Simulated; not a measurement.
# Which axis? Three views of Ba₇Cl₂F₁₂

Ba₇Cl₂F₁₂, hexagonal, space group P6̄ (No. 174), with a = 10.539 Å and c = 4.124 Å. Cell and atoms were relaxed with PBEsol.

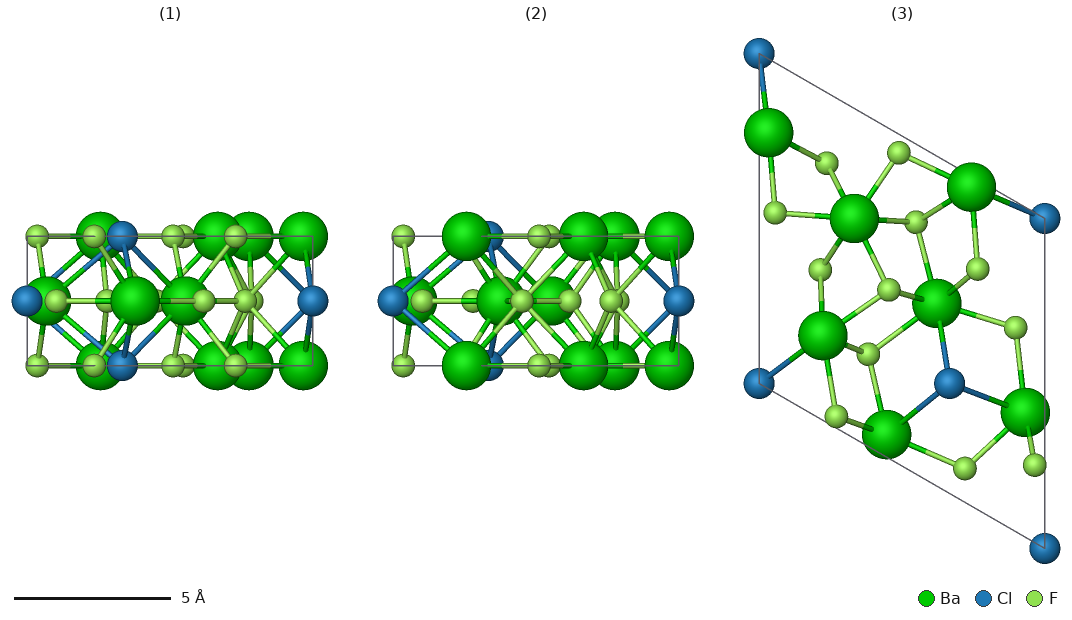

## Read from the plot

1. Which panel looks down c?

## Answers

1. Panel (3). Down c the outline of a hexagonal cell is a rhombus with angles of 60° and 120°, 10.54 Å on a side. The other two show rectangles of 9.13 by 4.12 Å, since a and b make an angle of 120° and so one of them is seen foreshortened.

Atoms that lie behind one another merge in such a view: the 35 balls drawn show at 33 places down a, 33 places down b and 24 places down c.

Whether Ba₇Cl₂F₁₂ takes this structure at room conditions isn't tested here.

The run (cell relaxation, PBEsol, Ba7Cl2F12, 21 atoms, k-mesh 3×3×7, cutoff 420 eV) took 46 s on 4 threads of Intel Xeon 6975P-C (Granite Rapids), shared host.
